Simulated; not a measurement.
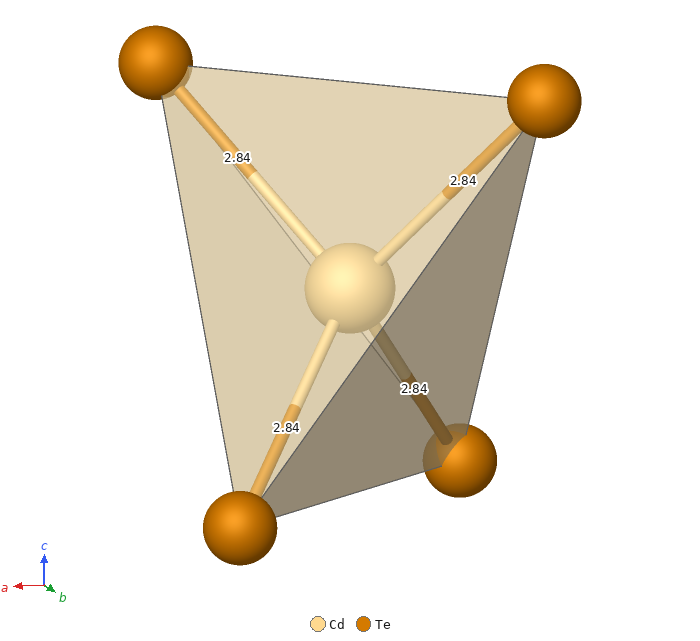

Coordination of Cd in Tl₂CdGeTe₄ (I-42m); bond lengths in Å. Shape measures S are computed against regular polyhedra or, for capped shapes, the nearer of the equal-edge and equal-bond forms. Origin: a calculation's input that goes back to an entry of the Crystallography Open Database (an earlier step may have relaxed or displaced it).

What geometry does the central atom have?

CdTe4: a clearly distorted tetrahedron (coordination number 4, S = 1.89; next best see-saw, S = 8.6).

Does the central atom sit at the centroid of its ligands?

Yes, to within 0.01 Å; the site symmetry is -42m.

Estimate τ4 from the two largest angles.

The largest angles are 117.9° and 117.9°, so τ4 = 0.88 (1 for a tetrahedron, 0 for a square plane).

The PBEsol single point behind this (16 atoms in its input) took 12 s of wall time on 4 threads (processor not recorded). The program was a development build.
